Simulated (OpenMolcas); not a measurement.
# Multiconfigurational calculation, with input and output: Ti²⁺

System: Ti²⁺, among 8 point charges of −1.5 e at 2.04 Å, cube (Oh), whose field is part of the energies.
Method: state-averaged CASSCF, active space 2 electrons in the shell 3d, basis ANO-RCC-VDZP, DKH2 scalar Hamiltonian, spin-orbit coupling by RASSI with atomic mean-field integrals (OpenMolcas).

Input file:
```
&GATEWAY
Coord
1

Ti 0.0 0.0 0.0
Basis=ANO-RCC-VDZP
Group=XYZ
NoMove
AngMom=0.0 0.0 0.0
AMFI
XField
4 Angstrom 0
1.177795 1.177795 1.177795 -1.500000
1.177795 1.177795 -1.177795 -1.500000
1.177795 -1.177795 1.177795 -1.500000
1.177795 -1.177795 -1.177795 -1.500000
&SEWARD
&RASSCF
FileOrb=start.orb
Symmetry=1
Spin=3
nActEl=2 0 0
Inactive=3 6
Ras2=5 0
CIRoot=10 10 1
SDav=10
CIMx=300
Iter=120 100
PrWF=0.3
OrbListing=Nothing
MaxOrb=0
>>> COPY $Project.JobIph JOB001
&RASSCF
FileOrb=start.orb
Symmetry=1
Spin=1
nActEl=2 0 0
Inactive=3 6
Ras2=5 0
CIRoot=15 15 1
SDav=15
CIMx=300
Iter=120 100
PrWF=0.3
OrbListing=Nothing
MaxOrb=0
>>> COPY $Project.JobIph JOB002
&RASSI
NrOfJobIphs=2 10 15
1 2 3 4 5 6 7 8 9 10
1 2 3 4 5 6 7 8 9 10 11 12 13 14 15
IphNames
JOB001
JOB002
EJob
SpinOrbit
DIPRint=1.0
SOCoupling=1000.0
Subsets=2
Property=9
'ANGMOM' 1 'ANGMOM' 2 'ANGMOM' 3 'MLTPL  1' 1 'MLTPL  1' 2 'MLTPL  1' 3
'AMFI' 1 'AMFI' 2 'AMFI' 3
SOProperty=3
'ANGMOM' 1 'ANGMOM' 2 'ANGMOM' 3
```

The file start.orb holds starting orbitals from an earlier step. A driver script formed the levels outside the program, from RASSI's spin-orbit matrix and the active-space energies, averaged over the components of each term or state.

Run as:
```bash
OMP_NUM_THREADS=1 MOLCAS_MEM=1689 MOLCAS_PROJECT=a pymolcas a.inp > a.log  # once for each step of the input, in one work folder
```

The program's output (extracts):
```
--- SEWARD ---
Basis set label: TI.ANO-RCC...5S4P2D1F.

      Electronic valence basis set:
      ------------------
      Associated Effective Charge  22.000000 au
      Associated Actual Charge     22.000000 au
      Nuclear Model: Point charge

      Shell  nPrim  nBasis  Cartesian Spherical Contaminant
         s      21       5        X
         p      15       4        X
         d      10       2                 X
         f       6       1                 X
                  Relativistic Douglas-Kroll-Hess integrals:
                    - DKH order of Hamiltonian: 2
                    - DKH order of Properties : 0
                  Atomic mean-field integrals
--- RASSCF ---
Wave function specifications:
      -----------------------------

      Number of closed shell electrons          18
      Number of electrons in active shells       2
      Max number of holes in RAS1 space          0
      Max nr of electrons in RAS3 space          0
      Number of inactive orbitals                9
      Number of active orbitals                  5
      Number of secondary orbitals              20
      Spin quantum number                      1.0
      State symmetry                             1
Orbital specifications:
      -----------------------

      Symmetry species                           1   2
                                                ag  au
      Frozen orbitals                            0   0
      Inactive orbitals                          3   6
      Active orbitals                            5   0
      RAS1 orbitals                              0   0
      RAS2 orbitals                              5   0
      RAS3 orbitals                              0   0
      Secondary orbitals                         7  13
      Deleted orbitals                           0   0
      Number of basis functions                 15  19
      Number of CSFs                            10
      Number of root(s) required                10
      Iter CI   SX   CI       RASSCF       Energy    max ROT     max BLB   max BLB  Level Ln srch  Step   QN
          iter iter root      energy       change     param      element    value   shift minimum  type update
 Nr of preliminary CI iterations:   1
        1   1    5    0  -858.26928848    0.00E+00  -5.84E-02    4  10 2 -5.30E-02*  0.67   0.00    SX    NO
        2   1    5    0  -858.27823554   -8.95E-03*  1.85E-02    6  12 2  1.78E-02*  0.70   0.00    SX    NO
        3   1    5    0  -858.27952481   -1.29E-03* -1.03E-02    4  11 1  5.20E-03*  0.70   0.00    SX    NO
        4   1    4    0  -858.27986868   -3.44E-04*  5.23E-03    4  11 1  2.64E-03*  0.70   0.00    SX    NO
        5   1    4    0  -858.27996565   -9.70E-05* -5.86E-03    4  11 1  1.36E-03*  0.70   2.15    LS   YES
        6   1    4    0  -858.28000456   -3.89E-05*  6.97E-04    6  12 2 -6.19E-04*  0.70   1.03    QN   YES
        7   1    4    0  -858.28000538   -8.23E-07*  5.93E-04    6  12 2 -2.72E-04*  0.70   1.85    LS   YES
        8   1    4    0  -858.28000560   -2.21E-07*  1.73E-04    4   7 2  8.97E-05   0.70   1.00    QN   YES
        9   1    4    0  -858.28000564   -4.32E-08* -3.96E-05    6   9 2  5.95E-05   0.70   1.30    QN   YES
       10   1    3    0  -858.28000565   -5.50E-09   1.12E-05    6   9 2  1.53E-05   0.70   1.17    QN   YES
      Convergence after 10 iterations
       11   1    3    0  -858.28000565   -3.04E-10   1.12E-05    6  16 2  2.06E-06   0.70   1.17    QN   YES
      Natural orbitals and occupation numbers for root  1
      sym 1:   0.000000   0.000000   1.000000  -0.000000   1.000000
      Natural orbitals and occupation numbers for root  2
      sym 1:   0.000000   0.747270   0.252730   0.252730   0.747270
      Natural orbitals and occupation numbers for root  3
      sym 1:  -0.000000   0.268544   0.268544   0.731456   0.731456
::    RASSCF root number  1 Total energy:   -858.34340965
::    RASSCF root number  2 Total energy:   -858.30603287
::    RASSCF root number  3 Total energy:   -858.30603287
::    RASSCF root number  4 Total energy:   -858.30603287
::    RASSCF root number  5 Total energy:   -858.28023016
::    RASSCF root number  6 Total energy:   -858.28023016
::    RASSCF root number  7 Total energy:   -858.28023016
::    RASSCF root number  8 Total energy:   -858.23261925
::    RASSCF root number  9 Total energy:   -858.23261925
::    RASSCF root number 10 Total energy:   -858.23261925
--- RASSCF ---
Wave function specifications:
      -----------------------------

      Number of closed shell electrons          18
      Number of electrons in active shells       2
      Max number of holes in RAS1 space          0
      Max nr of electrons in RAS3 space          0
      Number of inactive orbitals                9
      Number of active orbitals                  5
      Number of secondary orbitals              20
      Spin quantum number                      0.0
      State symmetry                             1
Orbital specifications:
      -----------------------

      Symmetry species                           1   2
                                                ag  au
      Frozen orbitals                            0   0
      Inactive orbitals                          3   6
      Active orbitals                            5   0
      RAS1 orbitals                              0   0
      RAS2 orbitals                              5   0
      RAS3 orbitals                              0   0
      Secondary orbitals                         7  13
      Deleted orbitals                           0   0
      Number of basis functions                 15  19
      Number of CSFs                            15
      Number of root(s) required                15
      Iter CI   SX   CI       RASSCF       Energy    max ROT     max BLB   max BLB  Level Ln srch  Step   QN
          iter iter root      energy       change     param      element    value   shift minimum  type update
 Nr of preliminary CI iterations:   1
        1   1    4    0  -858.22460170    0.00E+00   1.47E-02    4  11 1 -7.47E-03*  0.70   0.00    SX    NO
        2   1    5    0  -858.22532154   -7.20E-04*  5.64E-03    4  12 2 -7.40E-03*  0.69   0.00    SX    NO
        3   1    5    0  -858.22547551   -1.54E-04* -2.87E-03    4  12 2 -3.09E-03*  0.69   0.00    SX    NO
        4   1    4    0  -858.22551462   -3.91E-05* -1.41E-03    4  12 2 -1.55E-03*  0.69   0.00    SX    NO
        5   1    4    0  -858.22552469   -1.01E-05*  1.45E-03    4  12 2 -7.61E-04*  0.69   2.03    LS   YES
        6   1    4    0  -858.22552820   -3.51E-06*  6.56E-05    4   9 2  8.13E-05   0.69   1.01    QN   YES
        7   1    4    0  -858.22552821   -1.53E-08*  5.56E-05    4   9 2  3.00E-05   0.69   1.79    QN   YES
        8   1    3    0  -858.22552822   -4.08E-09  -4.91E-06    4   9 2 -4.77E-06   0.69   1.02    QN   YES
      Convergence after  8 iterations
        9   1    3    0  -858.22552822   -5.85E-11  -4.91E-06    4   9 2 -2.35E-06   0.69   1.02    QN   YES
      Natural orbitals and occupation numbers for root  1
      sym 1:   0.000298   0.982789   0.019314   0.014811   0.982789
      Natural orbitals and occupation numbers for root  2
      sym 1:   0.022650   0.982789   0.003635   0.008138   0.982789
      Natural orbitals and occupation numbers for root  3
      sym 1:   0.076611   0.885083   0.076611   0.076611   0.885083
::    RASSCF root number  1 Total energy:   -858.29208741
::    RASSCF root number  2 Total energy:   -858.29208741
::    RASSCF root number  3 Total energy:   -858.25722745
::    RASSCF root number  4 Total energy:   -858.25255870
::    RASSCF root number  5 Total energy:   -858.25255870
::    RASSCF root number  6 Total energy:   -858.25255870
::    RASSCF root number  7 Total energy:   -858.23496384
::    RASSCF root number  8 Total energy:   -858.23496384
::    RASSCF root number  9 Total energy:   -858.23496384
::    RASSCF root number 10 Total energy:   -858.19643686
::    RASSCF root number 11 Total energy:   -858.19643686
::    RASSCF root number 12 Total energy:   -858.19497742
::    RASSCF root number 13 Total energy:   -858.19497742
::    RASSCF root number 14 Total energy:   -858.19497742
::    RASSCF root number 15 Total energy:   -858.10114739
--- RASSI ---
SPIN-FREE ENERGIES:
  (Shifted by EMIN (a.u.) =       -858.3434096550)

 SF State       Relative EMIN(au)   Rel lowest level(eV)    D:o, cm**(-1)      L_eff

     1             0.0000000000        0.0000000000              0.0000         3.0
     2             0.0373767852        1.0170741392           8203.2562         3.0
     3             0.0373767852        1.0170741392           8203.2562         3.0
     4             0.0373767852        1.0170741392           8203.2562         3.0
    11             0.0513222446        1.3965494202          11263.9307         2.7
    12             0.0513222446        1.3965494202          11263.9307         2.7
     7             0.0631794989        1.7192017477          13866.2972         2.7
     5             0.0631794989        1.7192017477          13866.2972         2.7
     6             0.0631794989        1.7192017477          13866.2972         2.7
    13             0.0861822020        2.3451371861          18914.8070         3.7
    14             0.0908509569        2.4721804802          19939.4803         2.5
    15             0.0908509569        2.4721804802          19939.4803         2.5
    16             0.0908509569        2.4721804802          19939.4803         2.5
    17             0.1084458135        2.9509609192          23801.1050         4.0
    18             0.1084458135        2.9509609192          23801.1050         4.0
    19             0.1084458135        2.9509609192          23801.1050         4.0
     8             0.1107904009        3.0147603908          24315.6824         1.5
     9             0.1107904009        3.0147603908          24315.6824         1.5
    10             0.1107904009        3.0147603908          24315.6824         1.5
    20             0.1469727935        3.9993334519          32256.7997         3.5
    21             0.1469727935        3.9993334519          32256.7997         3.5
    22             0.1484322305        4.0390467567          32577.1091         3.6
    23             0.1484322305        4.0390467567          32577.1091         3.6
    24             0.1484322305        4.0390467567          32577.1091         3.6
    25             0.2422622609        6.5922919547          53170.4204         1.1
     Dipole printing threshold changed to   1.00000000E+00
Eigenvalues of complex Hamiltonian:
   -----------------------------------
  (Shifted by EMIN (a.u.) =       -858.3434096550)

 SO State       Relative EMIN(au)   Rel lowest level(eV)    D:o, cm**(-1)     J-value

     1            -0.0000176494        0.0000000000              0.0000         2.6
     2            -0.0000176494        0.0000000000              0.0000         2.5
     3            -0.0000176494        0.0000000000              0.0000         2.5
     4             0.0370820747        1.0095349228           8142.4483         2.4
     5             0.0372295335        1.0135474801           8174.8117         2.4
     6             0.0372295335        1.0135474801           8174.8117         2.4
     7             0.0372295335        1.0135474801           8174.8117         2.5
     8             0.0374653116        1.0199633293           8226.5590         2.8
     9             0.0374653116        1.0199633293           8226.5590         2.5
    10             0.0375129594        1.0212598917           8237.0165         2.7
    11             0.0375129594        1.0212598917           8237.0165         2.7
    12             0.0375129594        1.0212598917           8237.0165         2.5
    13             0.0513210360        1.3969967991          11267.5391         2.1
    14             0.0513210360        1.3969967991          11267.5391         2.2
    15             0.0629036003        1.7121744281          13809.6181         2.2
    16             0.0629036003        1.7121744281          13809.6181         2.2
    17             0.0629036003        1.7121744281          13809.6181         2.0
    18             0.0629438397        1.7132693977          13818.4496         2.1
    19             0.0629438397        1.7132693977          13818.4496         2.3
    20             0.0634665570        1.7274932607          13933.1728         2.9
    21             0.0634665570        1.7274932607          13933.1728         2.9
    22             0.0634665570        1.7274932607          13933.1728         2.0
    23             0.0637209089        1.7344145279          13988.9966         2.8
    24             0.0861992072        2.3460801868          18922.4128         3.0
    25             0.0908232213        2.4719060202          19937.2666         2.1
    26             0.0908232213        2.4719060202          19937.2666         1.8
    27             0.0908232213        2.4719060202          19937.2666         2.1
    28             0.1084397414        2.9512759530          23803.6459         1.6
    29             0.1084397414        2.9512759530          23803.6459         3.7
    30             0.1084397414        2.9512759530          23803.6459         3.7
    31             0.1105150777        3.0077487289          24259.1295         1.1
    32             0.1106679513        3.0119086321          24292.6814         1.4
    33             0.1106679513        3.0119086321          24292.6814         1.4
    34             0.1106679513        3.0119086321          24292.6814         1.3
    35             0.1109317887        3.0190880151          24350.5870         2.0
    36             0.1109317887        3.0190880151          24350.5870         1.3
    37             0.1109577000        3.0197930967          24356.2739         1.9
    38             0.1109577000        3.0197930967          24356.2739         1.9
    39             0.1109577000        3.0197930967          24356.2739         1.3
    40             0.1469797471        4.0000029328          32262.1994         2.8
    41             0.1469797471        4.0000029328          32262.1994         2.7
Weights of the five most important spin-orbit-free states for each spin-orbit state.

 SO State  Total energy (au)           Spin-free states, spin, and weights
 -------------------------------------------------------------------------------------------------------
    1        -0.000018       1 1.0  0.9996    2 1.0  0.0002    3 1.0  0.0002    4 1.0  0.0000   15 0.0  0.0000
    2        -0.000018       1 1.0  0.9996    4 1.0  0.0002    3 1.0  0.0002    2 1.0  0.0000   16 0.0  0.0000
    3        -0.000018       1 1.0  0.9996    4 1.0  0.0002    2 1.0  0.0002    3 1.0  0.0001   14 0.0  0.0000
    4         0.037082       4 1.0  0.3333    3 1.0  0.3333    2 1.0  0.3333   16 0.0  0.0000   15 0.0  0.0000
    5         0.037230       4 1.0  0.4990    3 1.0  0.4960    2 1.0  0.0042    1 1.0  0.0004    7 1.0  0.0002
    6         0.037230       4 1.0  0.4965    2 1.0  0.4960    3 1.0  0.0067    1 1.0  0.0004    7 1.0  0.0002
    7         0.037230       2 1.0  0.4990    3 1.0  0.4965    4 1.0  0.0037    1 1.0  0.0004    5 1.0  0.0002
    8         0.037465       4 1.0  0.6498    3 1.0  0.1786    2 1.0  0.1683   12 0.0  0.0014   11 0.0  0.0008
    9         0.037465       2 1.0  0.4962    3 1.0  0.4859    4 1.0  0.0147   11 0.0  0.0014    7 1.0  0.0008
   10         0.037513       4 1.0  0.4992    3 1.0  0.2888    2 1.0  0.2116    7 1.0  0.0002    5 1.0  0.0001
   11         0.037513       4 1.0  0.4966    2 1.0  0.2912    3 1.0  0.2119    7 1.0  0.0002    6 1.0  0.0001
   12         0.037513       3 1.0  0.4990    2 1.0  0.4968    4 1.0  0.0038    5 1.0  0.0002    6 1.0  0.0002
```

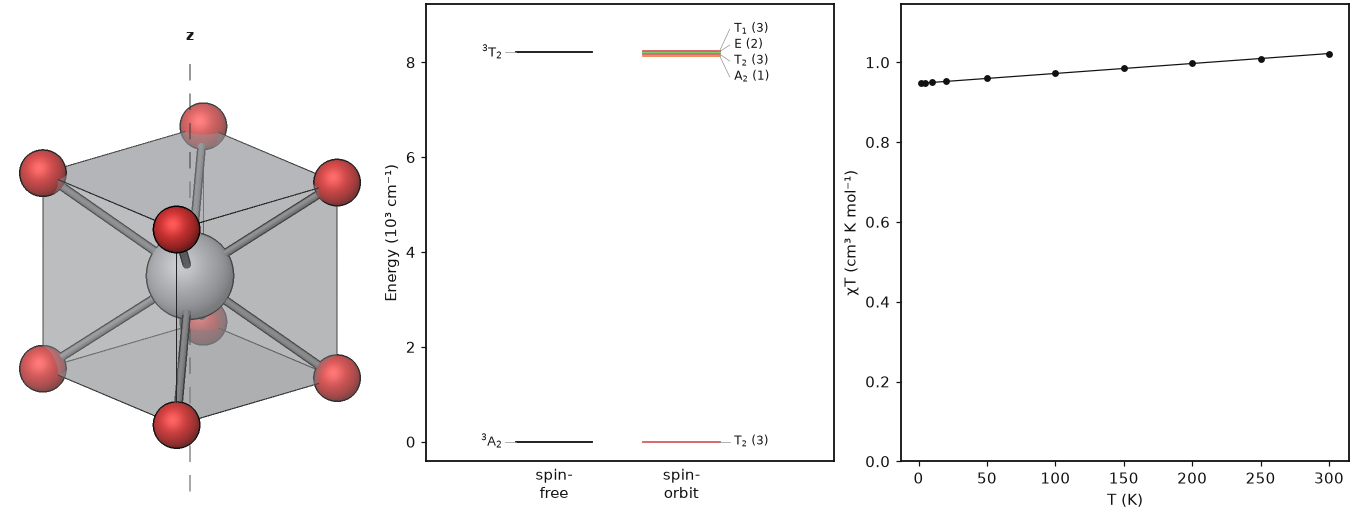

**Figure 1.** Ti²⁺ (3d²) among 8 point charges of −1.5 e at 2.04 Å, arranged as: cube (Oh), with its levels and susceptibility. Labels give the representation in O, Td, D4 or D3 as the site allows (double group for half-integer spin) where it could be assigned and, in brackets, the degeneracy; spin-free states, where drawn, share the zero of the spin-orbit levels. Powder susceptibility by Van Vleck's formula. The ground level is T₂, 3-fold degenerate, 100 % from states of spin multiplicity 3. The next level lies at 8,140 cm⁻¹ (A₂). The lowest spin-free state is ³A₂, from the free-ion F term; of the same spin there follows at 8,200 cm⁻¹ (³T₂) above it. χT is 0.948 cm³ K mol⁻¹ at 2 K and 1.02 at 300 K, an effective moment of 2.86 μB.

Key numbers:

- outcome: converged
- energy of the lowest spin-free term: −858.34341 hartree
- energy of the lowest spin-orbit level: −858.34343 hartree
- largest spread among components of a term: 0.0 cm⁻¹
- hardware: 1 CPU thread, shared host
- wall time: 8.3 s

Remarks:

Without dynamic correlation the splittings between terms come out too large, often by 20 to 50 %. To bear in mind: point charges lack covalency, field too small at true ligand charges.
